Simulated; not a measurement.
# How the atoms of LaIrSi₃ vibrate

LaIrSi₃ in the tetragonal space group I4mm, with a = 4.254 Å and c = 9.814 Å. Drawn are two of the zone-centre modes. The arrows give direction and relative size of each atom's displacement. Modes computed with PBEsol by linear response, at the computed lattice constants.

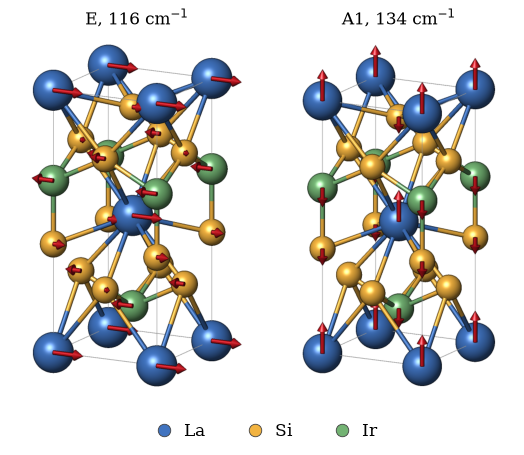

The E mode at 116 cm⁻¹ is twofold, so the motion can also point elsewhere; in it La has 55 % of the kinetic energy. The A1 mode at 134 cm⁻¹: La has 63 % of the kinetic energy.

Cost of the run (DFPT phonons, PBEsol, LaSi3Ir, 5 atoms, k-mesh 16×16×16, cutoff 420 eV): 3.5 min of wall time on 8 threads of AMD EPYC 7B13 (Zen 3), shared host.
